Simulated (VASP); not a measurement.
# Where the states of SiC lie

SiC (space group P6₃mc, No. 186), a = 3.074 Å and c = 10.065 Å. An r²SCAN+rVV10 calculation by VASP (12 × 12 × 4 k-points). The cell was relaxed with r²SCAN+rVV10. Zero is the top of the valence band.

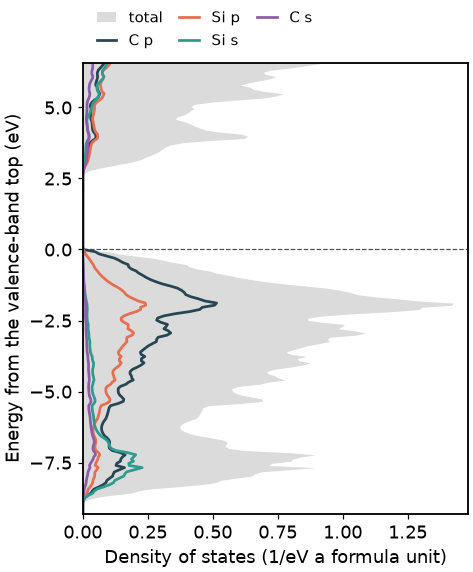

On the mesh of the run the filled and the empty states are 2.58 eV apart. From about −8.8 eV up to zero the filled states follow one another without a break and hold 6 electrons a formula unit. The run's other 2 electrons a formula unit lie deeper. r²SCAN as a rule gives too small a gap, so the measured one is probably larger. What lies between the atoms' spheres is in the total alone.

Cost of the run (VASP, SCF and DOS, r2SCAN+rVV10, SiC, 8 atoms, k-mesh 12×12×4, cutoff 520 eV): 98 s of wall time on 4 MPI ranks of Intel Xeon 6975P-C (Granite Rapids), shared host.
